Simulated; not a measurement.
# LuCuS₂: does the functional matter for S of holes?

LuCuS₂, trigonal, space group P3m1 (No. 156), a = 3.799 Å and c = 5.989 Å. The same cell, computed in the unnamed code with PBEsol and LDA; rigid bands, constant relaxation time.

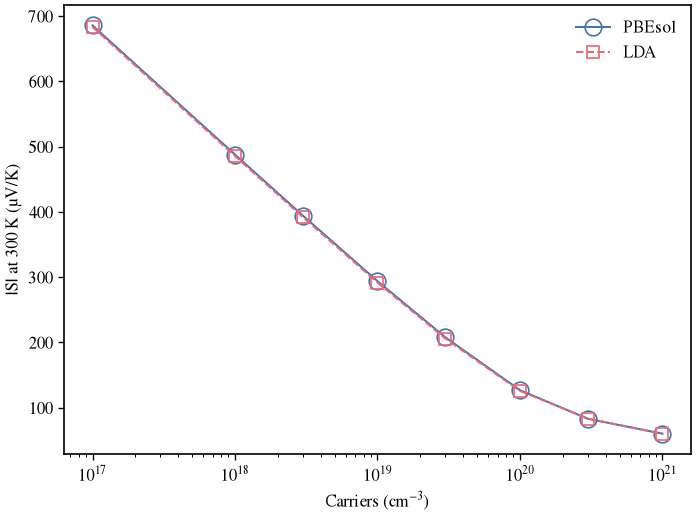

```
functional  gap (eV)  |S| at 10²⁰ cm⁻³ (µV/K)
    PBEsol      1.19                      127
       LDA      1.16                      126
```

At 10²⁰ cm⁻³ the functionals agree on |S| of holes to within 2 µV/K. Whether LuCuS₂ takes this structure at room conditions isn't tested here.

Measured cost of this study's runs, whether or not they are used above (unnamed code, LuCuS2, 4 atoms, cutoff 420 eV), all on 2 threads of AMD EPYC 9R45 (Zen 5), shared host:

| run | level | k-mesh | dense mesh | runs | wall time |
| --- | --- | --- | --- | --- | --- |
| SCF | PBEsol | 6×6×4 | – | 1 | 1.9 s |
| cell relaxation | PBEsol | 9×9×6 | – | 2 | 6.3 to 20 s each |
| SCF, dense-mesh levels and bands, from a saved state | PBEsol | 9×9×6 | 18×18×10 | 1 | 12 s |
| SCF and states at listed k-points, from a saved state | PBEsol | 9×9×6 | – | 1 | 7 s |
| SCF | LDA | 9×9×6 | – | 1 | 3.1 s |
| SCF, dense-mesh levels and bands, from a saved state | LDA | 9×9×6 | 18×18×10 | 1 | 12 s |
| SCF and states at listed k-points, from a saved state | LDA | 9×9×6 | – | 1 | 6.9 s |
